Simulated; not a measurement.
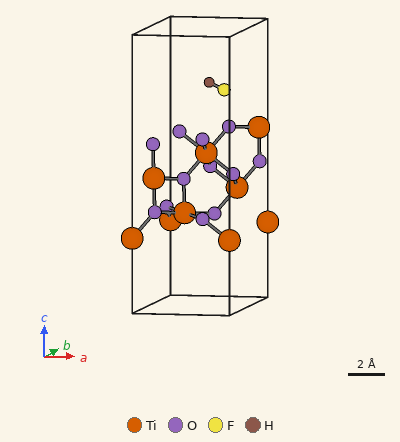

*The input geometry (ball-and-stick view of the cell of the calculation, with the vacuum cut short, seen slightly off an axis). An atom can appear more than once, as a periodic image.*

# Geometry relaxation of Ti6HO12F (part 1 of 3)

System: Ti6HO12F (slab, 20 atoms in the cell).
Method: DFT r2SCAN-D3(BJ), scalar-relativistic, plane waves, PAW, PAW set soft_1, no spin polarisation.

The structure derives from an entry of the Crystallography Open Database. The input holds or restrains some coordinates. It belongs to a series of runs on one base structure; here: end point A relaxed.

What the program printed:
```
Warning: the engine holds no damping parameters fitted to this dispersion correction and functional, so the run takes those fitted to r2scan beside the three-body term, which d3bj leaves out (hamiltonian.dispersion, under Limitations)
Engine: dft, aarch64-unknown-linux-gnu
Pseudopotentials: kind: paw
Pseudopotential: Ti, paw, valence charge 12, recommended cutoff 500 eV (meta_gga), [file]
Pseudopotential: O, paw, valence charge 6, recommended cutoff 500 eV (meta_gga), [file]
Pseudopotential: F, paw, valence charge 7, recommended cutoff 500 eV (meta_gga), [file]
Pseudopotential: H, paw, valence charge 1, recommended cutoff 500 eV (meta_gga), [file]
Functional definition: r2SCAN
  parameter k0 = 0.174
  parameter k1 = 0.065
  parameter a1 = 4.9479
  exchange = r2scan_x(k0 = k0, k1 = k1, a1 = a1)
  correlation = r2scan_c
Crystal: 20 atoms, lattice volume = 533.580 Å³
Basis set: ecut = 500 eV, 13511 PW (Γ), exchange–correlation on 160×160×576 points (64 copies of the dense FFT grid, shifted against one another)
Bands: 96, of which v1, the nominal top of the filled ones, is band 76 counted from 1 (75 counted from 0)
Symmetry: 1 space group operations
Space group: P1 (ITA 1), of the structure as read, at distance tolerance 8.1e-5 Å
k-points: 4
Non-local potential: Ti, projectors of the file, l = 0: 3, l = 1: 2, l = 2: 3, l = 3: 1
Non-local potential: O, projectors of the file, l = 0: 2, l = 1: 2, l = 2: 1
Non-local potential: F, projectors of the file, l = 0: 2, l = 1: 2, l = 2: 1
Non-local potential: H, projectors of the file, l = 0: 2, l = 1: 1
PAW form: soft (Blöchl's): semilocal exchange-correlation on the pseudo side does not see the compensation charge
PAW frozen core: Ti, regenerated for the run's functional (the file was generated under x = pbe(κ = 0.804, μ = 0.2195149727645171), c = pbe(β = 0.06672455060314922))
PAW frozen core: O, regenerated for the run's functional (the file was generated under x = pbe(κ = 0.804, μ = 0.2195149727645171), c = pbe(β = 0.06672455060314922))
PAW frozen core: F, regenerated for the run's functional (the file was generated under x = pbe(κ = 0.804, μ = 0.2195149727645171), c = pbe(β = 0.06672455060314922))
PAW one-centre angular grid: Ti, 590 points (default); XC on 160 Gauss nodes
PAW one-centre angular grid: O, 302 points (default); XC on 160 Gauss nodes
PAW one-centre angular grid: F, 302 points (default); XC on 160 Gauss nodes
PAW one-centre angular grid: H, 302 points (default); XC on 160 Gauss nodes
Initial density: superposition of atomic densities (neutral atoms: chi_scale 0, normalization atom)
Initial wavefunctions: pseudopotential atomic-orbital guess
Functional: x = r2scan, c = r2scan; τ floored in thin density (d = 2e-4 eV/Å³)
SCF iter   1: F=-22564.772770 eV  HF=-22731.272724 eV  |F-HF|=1.66e2  |Δ(HF+E_count)|=         —  Δρ=1.54e-1  dr2=1.89e2  dr2_τ=8.97e0  ethr=3.10e-3  ⟨swp⟩=6.0  Hψ=1475  notcnv=0
preconditioner: auto → Resta (q_TF=auto, 2.213 Å⁻¹)  ε∞=2.4  [insulator: Δε(μ)=6.010 eV  Ē_g=13.806 eV  σ=0.050 eV  W_gap=1.00  n_scr=92 (ndim 8)  ℏωp=16.4 eV  f_vac=0.512  D(μ)=0.00/eV (n_scr^D=0)  ε∞_Penn≈2.4  vacuum switching on, ρ_ref=1.4e-2 e/Å³]
SCF iter   2: F=-18665.550209 eV  HF=-22801.871829 eV  |F-HF|=4.14e3  |Δ(HF+E_count)|=    7.06e1  Δρ=3.82e-1  dr2=4.22e3  dr2_τ=5.95e1  ethr=3.10e-3  ⟨swp⟩=6.8  Hψ=1102  notcnv=0  defer=56  recentre
preconditioner: auto → LDOS  [insulator: Δε(μ)=0.121 eV  Ē_g=9.501 eV  σ=0.050 eV  W_gap=0.68  n_scr=92 (ndim 8)  ℏωp=16.2 eV  f_vac=0.530  D(μ)=17.56/eV (n_scr^D=130)  ε∞_Penn≈3.9  β→1.0]
SCF iter   3: F=-22601.852535 eV  HF=-22713.866552 eV  |F-HF|=1.12e2  |Δ(HF+E_count)|=    8.80e1  Δρ=1.13e-1  dr2=1.25e2  dr2_τ=1.28e0  ethr=3.10e-3  ⟨swp⟩=5.5  Hψ=1047  notcnv=0  defer=44
SCF iter   4: F=-22633.380268 eV  HF=-22701.291130 eV  |F-HF|=6.79e1  |Δ(HF+E_count)|=    1.26e1  Δρ=5.91e-2  dr2=7.21e1  dr2_τ=7.21e-1  ethr=3.10e-3  ⟨swp⟩=4.0  Hψ=839  notcnv=0  defer=22
automatic band count: iteration 4 solves 88 bands in place of 96: the levels show a gap, and the empty bands left out lie too high to hold charge; the band table lists the bands solved (type scf.n_extra_bands for more)
SCF iter   5: F=-22652.832689 eV  HF=-22695.515401 eV  |F-HF|=4.27e1  |Δ(HF+E_count)|=    5.78e0  Δρ=3.70e-2  dr2=4.39e1  dr2_τ=4.35e-1  ethr=3.10e-3  ⟨swp⟩=4.0  Hψ=687  notcnv=0  defer=29
SCF iter   6: F=-22660.799097 eV  HF=-22693.389116 eV  |F-HF|=3.26e1  |Δ(HF+E_count)|=    2.13e0  Δρ=3.47e-2  dr2=3.36e1  dr2_τ=3.72e-1  ethr=3.10e-3  ⟨swp⟩=4.2  Hψ=646  notcnv=0  defer=28
SCF iter   7: F=-22673.198616 eV  HF=-22691.896158 eV  |F-HF|=1.87e1  |Δ(HF+E_count)|=    1.49e0  Δρ=3.48e-2  dr2=2.13e1  dr2_τ=2.90e-1  ethr=3.10e-3  ⟨swp⟩=3.8  Hψ=590  notcnv=0  defer=30
SCF iter   8: F=-22689.886933 eV  HF=-22691.502716 eV  |F-HF|=1.62e0  |Δ(HF+E_count)|=   3.93e-1  Δρ=1.64e-2  dr2=2.41e0  dr2_τ=3.74e-2  ethr=3.10e-3  ⟨swp⟩=4.2  Hψ=462  notcnv=0  defer=22
SCF iter   9: F=-22663.255229 eV  HF=-22691.848312 eV  |F-HF|=2.86e1  |Δ(HF+E_count)|=   3.46e-1  Δρ=4.44e-2  dr2=3.04e1  dr2_τ=5.56e-1  ethr=1.59e-3  ⟨swp⟩=4.2  Hψ=686  notcnv=0  defer=22  recentre
SCF iter  10: F=-22656.008139 eV  HF=-22691.787737 eV  |F-HF|=3.58e1  |Δ(HF+E_count)|=   6.06e-2  Δρ=3.94e-2  dr2=3.77e1  dr2_τ=4.10e-1  ethr=1.59e-3  ⟨swp⟩=4.0  Hψ=492  notcnv=0  defer=18
SCF iter  11: F=-22685.965417 eV  HF=-22691.287024 eV  |F-HF|=5.32e0  |Δ(HF+E_count)|=   5.01e-1  Δρ=1.45e-2  dr2=5.52e0  dr2_τ=9.69e-2  ethr=1.59e-3  ⟨swp⟩=3.8  Hψ=508  notcnv=0  defer=17
SCF iter  12: F=-22689.722308 eV  HF=-22691.237755 eV  |F-HF|=1.52e0  |Δ(HF+E_count)|=   4.93e-2  Δρ=1.01e-2  dr2=1.70e0  dr2_τ=4.09e-2  ethr=1.59e-3  ⟨swp⟩=2.2  Hψ=473  notcnv=0  defer=17
SCF iter  13: F=-22691.100940 eV  HF=-22691.226030 eV  |F-HF|=1.25e-1  |Δ(HF+E_count)|=   1.17e-2  Δρ=3.55e-3  dr2=1.56e-1  dr2_τ=2.37e-3  ethr=1.12e-3  ⟨swp⟩=4.5  Hψ=811  notcnv=0  defer=44
automatic band count: iteration 13 solves 96 bands in place of 88: the levels no longer show a gap clear of their residuals, so the SCF keeps every band
SCF iter  14: F=-22691.179250 eV  HF=-22691.226459 eV  |F-HF|=4.72e-2  |Δ(HF+E_count)|=   4.29e-4  Δρ=1.59e-3  dr2=5.15e-2  dr2_τ=1.29e-3  ethr=1.03e-4  ⟨swp⟩=2.0  Hψ=605  notcnv=0  defer=50
SCF iter  15: F=-22691.173777 eV  HF=-22691.226246 eV  |F-HF|=5.25e-2  |Δ(HF+E_count)|=   2.13e-4  Δρ=1.44e-3  dr2=5.52e-2  dr2_τ=2.70e-4  ethr=3.39e-5  ⟨swp⟩=1.8  Hψ=398  notcnv=0  defer=50
SCF iter  16: F=-22691.159279 eV  HF=-22691.226489 eV  |F-HF|=6.72e-2  |Δ(HF+E_count)|=   2.43e-4  Δρ=2.05e-3  dr2=7.27e-2  dr2_τ=1.31e-3  ethr=3.39e-5  ⟨swp⟩=2.0  Hψ=354  notcnv=0  defer=50
SCF iter  17: F=-22691.198268 eV  HF=-22691.226564 eV  |F-HF|=2.83e-2  |Δ(HF+E_count)|=   7.45e-5  Δρ=1.27e-3  dr2=3.05e-2  dr2_τ=1.38e-4  ethr=3.39e-5  ⟨swp⟩=1.0  Hψ=350  notcnv=0  defer=50
SCF iter  18: F=-22691.225745 eV  HF=-22691.226553 eV  |F-HF|=8.07e-4  |Δ(HF+E_count)|=   1.12e-5  Δρ=2.70e-4  dr2=9.62e-4  dr2_τ=4.44e-5  ethr=2.01e-5  ⟨swp⟩=1.0  Hψ=350  notcnv=0  defer=50
SCF iter  19: F=-22691.226410 eV  HF=-22691.226590 eV  |F-HF|=1.80e-4  |Δ(HF+E_count)|=   3.76e-5  Δρ=1.84e-4  dr2=2.67e-4  dr2_τ=4.00e-6  ethr=6.33e-7  ⟨swp⟩=2.0  Hψ=491  notcnv=0  defer=50
SCF iter  20: F=-22691.226470 eV  HF=-22691.226610 eV  |F-HF|=1.40e-4  |Δ(HF+E_count)|=   1.95e-5  Δρ=1.54e-4  dr2=1.91e-4  dr2_τ=2.43e-6  ethr=1.76e-7  ⟨swp⟩=2.0  Hψ=529  notcnv=0  defer=50
SCF iter  21: F=-22691.226559 eV  HF=-22691.226621 eV  |F-HF|=6.20e-5  |Δ(HF+E_count)|=   1.18e-5  Δρ=1.08e-4  dr2=8.67e-5  dr2_τ=1.06e-6  ethr=1.26e-7  ⟨swp⟩=2.0  Hψ=340  notcnv=0  defer=50
[...]
  greatest PAW one-centre occupation: 1.000 electrons in one spin orbital (limit 2), on the Ti atom at site 6 (counted from 0), in its partial waves of l = 0
relax step   1: F+E_penalty+E_count = -22691.22662100 eV  Δ(F+E_penalty+E_count) = +0.000e0 eV  max|allowed force component| = 5.346e0 eV/Å  Δτ_max = 0.0000 Å  (24 SCF iters, dr2 threshold 2.25e-5 eV, accepted)
Initial density: handed on by an earlier stage of this run
Initial wavefunctions: those handed on with the density
preconditioner: auto → Resta (q_TF=auto, 2.213 Å⁻¹)  ε∞=4.1  [insulator: Δε(μ)=0.211 eV  Ē_g=9.286 eV  σ=0.050 eV  W_gap=1.00  n_scr=92 (ndim 8)  ℏωp=16.2 eV  f_vac=0.553  D(μ)=0.19/eV (n_scr^D=0)  ε∞_Penn≈4.1  vacuum switching on, ρ_ref=6.3e-3 e/Å³]
preconditioner: auto → LDOS  [metal: Δε(μ)=0.042 eV  Ē_g=9.031 eV  σ=0.050 eV  W_gap=0.45  n_scr=92 (ndim 8)  ℏωp=16.2 eV  f_vac=0.552  D(μ)=23.42/eV (n_scr^D=204)  β→1.0]
  greatest PAW one-centre occupation: 1.000 electrons in one spin orbital (limit 2), on the Ti atom at site 13 (counted from 0), in its partial waves of l = 1
relax step   2: F+E_penalty+E_count = -22692.78332521 eV  Δ(F+E_penalty+E_count) = -1.557e0 eV  max|allowed force component| = 4.413e0 eV/Å  Δτ_max = 0.1956 Å  (19 SCF iters, dr2 threshold 1.00e-4 eV, accepted)
preconditioner: auto → LDOS  [metal: Δε(μ)=0.011 eV  Ē_g=9.515 eV  σ=0.050 eV  W_gap=0.12  n_scr=92 (ndim 8)  ℏωp=16.2 eV  f_vac=0.554  D(μ)=11.15/eV (n_scr^D=62)  β→1.0]
preconditioner: auto → Resta (q_TF=auto, 2.213 Å⁻¹)  ε∞=3.7  [insulator: Δε(μ)=0.215 eV  Ē_g=9.846 eV  σ=0.050 eV  W_gap=1.00  n_scr=92 (ndim 8)  ℏωp=16.2 eV  f_vac=0.559  D(μ)=0.11/eV (n_scr^D=0)  ε∞_Penn≈3.7  vacuum switching on, ρ_ref=7.0e-3 e/Å³  β→0.5]
  greatest PAW one-centre occupation: 1.000 electrons in one spin orbital (limit 2), on the Ti atom at site 7 (counted from 0), in its partial waves of l = 1
relax step   3: F+E_penalty+E_count = -22694.09025368 eV  Δ(F+E_penalty+E_count) = -1.307e0 eV  max|allowed force component| = 3.328e0 eV/Å  Δτ_max = 0.1978 Å  (12 SCF iters, dr2 threshold 1.00e-4 eV, accepted)
automatic band count: iteration 1 solves 88 bands in place of 96: the levels show a gap, and the empty bands left out lie too high to hold charge; the band table lists the bands solved (type scf.n_extra_bands for more)
preconditioner: auto → LDOS  [insulator: Δε(μ)=0.069 eV  Ē_g=8.769 eV  σ=0.050 eV  W_gap=0.67  n_scr=92 (ndim 8)  ℏωp=16.2 eV  f_vac=0.554  D(μ)=6.97/eV (n_scr^D=34)  ε∞_Penn≈4.4  β→1.0]
relax step   4: F+E_penalty+E_count = -22694.34504109 eV  Δ(F+E_penalty+E_count) = -2.548e-1 eV  max|allowed force component| = 1.856e0 eV/Å  Δτ_max = 0.2000 Å  (9 SCF iters, dr2 threshold 1.00e-4 eV, accepted)
automatic band count: iteration 1 solves 88 bands in place of 96: the levels show a gap, and the empty bands left out lie too high to hold charge; the band table lists the bands solved (type scf.n_extra_bands for more)
preconditioner: auto → LDOS  [insulator: Δε(μ)=0.133 eV  Ē_g=8.728 eV  σ=0.050 eV  W_gap=0.94  n_scr=92 (ndim 8)  ℏωp=16.2 eV  f_vac=0.553  D(μ)=1.94/eV (n_scr^D=4)  ε∞_Penn≈4.5  β→1.0]
relax step   5: F+E_penalty+E_count = -22694.52349545 eV  Δ(F+E_penalty+E_count) = -1.785e-1 eV  max|allowed force component| = 7.716e-1 eV/Å  Δτ_max = 0.1975 Å  (8 SCF iters, dr2 threshold 1.00e-4 eV, accepted)
automatic band count: iteration 1 solves 88 bands in place of 96: the levels show a gap, and the empty bands left out lie too high to hold charge; the band table lists the bands solved (type scf.n_extra_bands for more)
preconditioner: auto → LDOS  [insulator: Δε(μ)=0.152 eV  Ē_g=8.706 eV  σ=0.050 eV  W_gap=0.97  n_scr=92 (ndim 8)  ℏωp=16.2 eV  f_vac=0.553  D(μ)=1.13/eV (n_scr^D=2)  ε∞_Penn≈4.5  β→1.0]
relax step   6: F+E_penalty+E_count = -22694.61381729 eV  Δ(F+E_penalty+E_count) = -9.032e-2 eV  max|allowed force component| = 5.691e-1 eV/Å  Δτ_max = 0.1960 Å  (8 SCF iters, dr2 threshold 1.00e-4 eV, accepted)
automatic band count: iteration 1 solves 88 bands in place of 96: the levels show a gap, and the empty bands left out lie too high to hold charge; the band table lists the bands solved (type scf.n_extra_bands for more)
preconditioner: auto → LDOS  [insulator: Δε(μ)=0.168 eV  Ē_g=8.701 eV  σ=0.050 eV  W_gap=0.98  n_scr=92 (ndim 8)  ℏωp=16.2 eV  f_vac=0.554  D(μ)=0.68/eV (n_scr^D=2)  ε∞_Penn≈4.5  β→1.0]
relax step   7: F+E_penalty+E_count = -22694.68460558 eV  Δ(F+E_penalty+E_count) = -7.079e-2 eV  max|allowed force component| = 5.280e-1 eV/Å  Δτ_max = 0.1953 Å  (7 SCF iters, dr2 threshold 5.60e-5 eV, accepted)
automatic band count: iteration 1 solves 88 bands in place of 96: the levels show a gap, and the empty bands left out lie too high to hold charge; the band table lists the bands solved (type scf.n_extra_bands for more)
preconditioner: auto → LDOS  [insulator: Δε(μ)=0.157 eV  Ē_g=8.715 eV  σ=0.050 eV  W_gap=0.97  n_scr=92 (ndim 8)  ℏωp=16.2 eV  f_vac=0.556  D(μ)=0.97/eV (n_scr^D=2)  ε∞_Penn≈4.5  β→1.0]
relax step   8: F+E_penalty+E_count = -22694.75970354 eV  Δ(F+E_penalty+E_count) = -7.510e-2 eV  max|allowed force component| = 5.754e-1 eV/Å  Δτ_max = 0.1957 Å  (7 SCF iters, dr2 threshold 1.00e-4 eV, accepted)
automatic band count: iteration 1 solves 88 bands in place of 96: the levels show a gap, and the empty bands left out lie too high to hold charge; the band table lists the bands solved (type scf.n_extra_bands for more)
preconditioner: auto → LDOS  [insulator: Δε(μ)=0.149 eV  Ē_g=8.735 eV  σ=0.050 eV  W_gap=0.97  n_scr=92 (ndim 8)  ℏωp=16.2 eV  f_vac=0.558  D(μ)=1.22/eV (n_scr^D=2)  ε∞_Penn≈4.5  β→1.0]
relax step   9: F+E_penalty+E_count = -22694.82046637 eV  Δ(F+E_penalty+E_count) = -6.076e-2 eV  max|allowed force component| = 4.570e-1 eV/Å  Δτ_max = 0.1940 Å  (7 SCF iters, dr2 threshold 1.00e-4 eV, accepted)
automatic band count: iteration 1 solves 88 bands in place of 96: the levels show a gap, and the empty bands left out lie too high to hold charge; the band table lists the bands solved (type scf.n_extra_bands for more)
preconditioner: auto → LDOS  [insulator: Δε(μ)=0.134 eV  Ē_g=8.752 eV  σ=0.050 eV  W_gap=0.94  n_scr=92 (ndim 8)  ℏωp=16.2 eV  f_vac=0.560  D(μ)=1.86/eV (n_scr^D=4)  ε∞_Penn≈4.4  β→1.0]
relax step  10: F+E_penalty+E_count = -22694.87288717 eV  Δ(F+E_penalty+E_count) = -5.242e-2 eV  max|allowed force component| = 3.690e-1 eV/Å  Δτ_max = 0.1947 Å  (7 SCF iters, dr2 threshold 1.00e-4 eV, accepted)
automatic band count: iteration 1 solves 88 bands in place of 96: the levels show a gap, and the empty bands left out lie too high to hold charge; the band table lists the bands solved (type scf.n_extra_bands for more)
preconditioner: auto → LDOS  [insulator: Δε(μ)=0.124 eV  Ē_g=8.752 eV  σ=0.050 eV  W_gap=0.92  n_scr=92 (ndim 8)  ℏωp=16.2 eV  f_vac=0.561  D(μ)=2.44/eV (n_scr^D=4)  ε∞_Penn≈4.4  β→1.0]
relax step  11: F+E_penalty+E_count = -22694.91828114 eV  Δ(F+E_penalty+E_count) = -4.539e-2 eV  max|allowed force component| = 4.145e-1 eV/Å  Δτ_max = 0.1954 Å  (7 SCF iters, dr2 threshold 8.59e-5 eV, accepted)
automatic band count: iteration 1 solves 88 bands in place of 96: the levels show a gap, and the empty bands left out lie too high to hold charge; the band table lists the bands solved (type scf.n_extra_bands for more)
preconditioner: auto → LDOS  [insulator: Δε(μ)=0.107 eV  Ē_g=8.759 eV  σ=0.050 eV  W_gap=0.87  n_scr=92 (ndim 8)  ℏωp=16.2 eV  f_vac=0.563  D(μ)=3.61/eV (n_scr^D=6)  ε∞_Penn≈4.4  β→1.0]
relax step  12: F+E_penalty+E_count = -22694.92474982 eV  Δ(F+E_penalty+E_count) = -6.469e-3 eV  max|allowed force component| = 1.174e0 eV/Å  Δτ_max = 0.1951 Å  (8 SCF iters, dr2 threshold 1.00e-4 eV, accepted)
automatic band count: iteration 1 solves 88 bands in place of 96: the levels show a gap, and the empty bands left out lie too high to hold charge; the band table lists the bands solved (type scf.n_extra_bands for more)
preconditioner: auto → LDOS  [insulator: Δε(μ)=0.090 eV  Ē_g=8.731 eV  σ=0.050 eV  W_gap=0.80  n_scr=92 (ndim 8)  ℏωp=16.2 eV  f_vac=0.564  D(μ)=5.00/eV (n_scr^D=18)  ε∞_Penn≈4.5  β→1.0]
relax step  13: F+E_penalty+E_count = -22694.96540205 eV  Δ(F+E_penalty+E_count) = -4.065e-2 eV  max|allowed force component| = 2.002e-1 eV/Å  Δτ_max = 0.1579 Å  (7 SCF iters, dr2 threshold 1.00e-4 eV, accepted)
automatic band count: iteration 1 solves 88 bands in place of 96: the levels show a gap, and the empty bands left out lie too high to hold charge; the band table lists the bands solved (type scf.n_extra_bands for more)
preconditioner: auto → LDOS  [insulator: Δε(μ)=0.096 eV  Ē_g=8.704 eV  σ=0.050 eV  W_gap=0.83  n_scr=92 (ndim 8)  ℏωp=16.2 eV  f_vac=0.563  D(μ)=4.49/eV (n_scr^D=10)  ε∞_Penn≈4.5  β→1.0]
relax step  14: F+E_penalty+E_count = -22694.96942753 eV  Δ(F+E_penalty+E_count) = -4.025e-3 eV  max|allowed force component| = 1.427e-1 eV/Å  Δτ_max = 0.0245 Å  (9 SCF iters, dr2 threshold 2.50e-6 eV, accepted)
automatic band count: iteration 1 solves 88 bands in place of 96: the levels show a gap, and the empty bands left out lie too high to hold charge; the band table lists the bands solved (type scf.n_extra_bands for more)
preconditioner: auto → LDOS  [insulator: Δε(μ)=0.096 eV  Ē_g=8.713 eV  σ=0.050 eV  W_gap=0.82  n_scr=92 (ndim 8)  ℏωp=16.2 eV  f_vac=0.564  D(μ)=4.51/eV (n_scr^D=10)  ε∞_Penn≈4.5  β→1.0]
relax step  15: F+E_penalty+E_count = -22694.97156668 eV  Δ(F+E_penalty+E_count) = -2.139e-3 eV  max|allowed force component| = 4.911e-2 eV/Å  Δτ_max = 0.0165 Å  (8 SCF iters, dr2 threshold 1.27e-6 eV, accepted)
automatic band count: iteration 1 solves 88 bands in place of 96: the levels show a gap, and the empty bands left out lie too high to hold charge; the band table lists the bands solved (type scf.n_extra_bands for more)
preconditioner: auto → LDOS  [insulator: Δε(μ)=0.092 eV  Ē_g=8.716 eV  σ=0.050 eV  W_gap=0.81  n_scr=92 (ndim 8)  ℏωp=16.2 eV  f_vac=0.564  D(μ)=4.82/eV (n_scr^D=18)  ε∞_Penn≈4.5  β→1.0]
relax step  16: F+E_penalty+E_count = -22694.97258605 eV  Δ(F+E_penalty+E_count) = -1.019e-3 eV  max|allowed force component| = 4.208e-2 eV/Å  Δτ_max = 0.0260 Å  (10 SCF iters, accepted)
automatic band count: iteration 1 solves 88 bands in place of 96: the levels show a gap, and the empty bands left out lie too high to hold charge; the band table lists the bands solved (type scf.n_extra_bands for more)
preconditioner: auto → LDOS  [insulator: Δε(μ)=0.091 eV  Ē_g=8.715 eV  σ=0.050 eV  W_gap=0.80  n_scr=92 (ndim 8)  ℏωp=16.2 eV  f_vac=0.564  D(μ)=4.92/eV (n_scr^D=18)  ε∞_Penn≈4.5  β→1.0]
relax step  17: F+E_penalty+E_count = -22694.97305508 eV  Δ(F+E_penalty+E_count) = -4.690e-4 eV  max|allowed force component| = 2.811e-2 eV/Å  Δτ_max = 0.0225 Å  (10 SCF iters, accepted)
```

Cost: a run of the r2SCAN-D3(BJ) relaxation behind this (20 atoms in its input) took 5.6 min of wall time on 4 threads of Arm Neoverse V1, with a peak memory of 2.1 GiB. Command: `dft run input.yaml --threads 4 --pin off --max-ram 10240MiB --backend cpu --events-out ev --progress --plain --runs-dir out`. The host was shared, so the time is rough. The program was a development build.
